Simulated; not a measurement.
# Direct or indirect: SrGe2N2 sheet (P-3m1)

```
CELL_PARAMETERS angstrom
3.28436 0.00000 0.00000
-1.64218 2.84434 0.00000
0.00000 0.00000 20.66000
ATOMIC_POSITIONS crystal
Sr 0.66667 0.33333 0.50000
Ge 0.00000 0.00000 0.36308
Ge 0.33333 0.66667 0.63692
N 0.00000 0.00000 0.58441
N 0.33333 0.66667 0.41559
```

Method: PBE, independent particles, without spin-orbit coupling, line width 0.15 eV (Gaussian). The band structure gives a fundamental gap of 1.62 eV. The spectrum of vertical transitions near the edge:

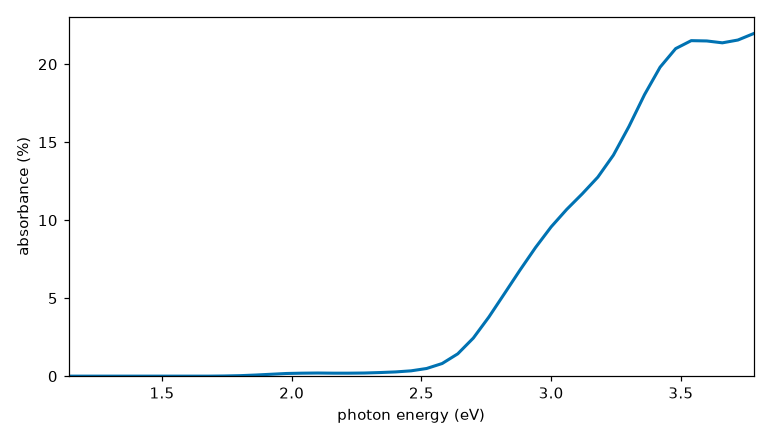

(1) Is the gap direct or indirect, and about where do vertical transitions set in?

## Answers

(1) Indirect, by the band path, whose least direct gap is 1.93 eV. The curves fit this: they stay near zero above 1.62 eV and rise only from about 1.9 eV, though a forbidden direct transition would look alike. Lines are broadened by 0.15 eV, which spreads the edge, and phonons, which would give weak absorption from the fundamental gap up, are left out. Along the first axis the transitions at the gap are weak, so the curve there climbs slowly.

Note: cells built here by substitution need not match a known phase.

What the underlying runs cost (PBE, SrGe2N2, 5 atoms, k-mesh 9×9×1, cutoff 420 eV), all on 4 threads of Arm Neoverse V2, shared host:

| run | dense mesh | wall time |
| --- | --- | --- |
| cell relaxation | – | 12 s |
| SCF and bands | – | 3.3 s |
| SCF and optical response | 15×15×1 | 23 s |

[Logs are printed without paths, hosts, clocks, repeated set-up lines and the standing remarks that a program may print on its own settings, such as how far it seeks lower states.]
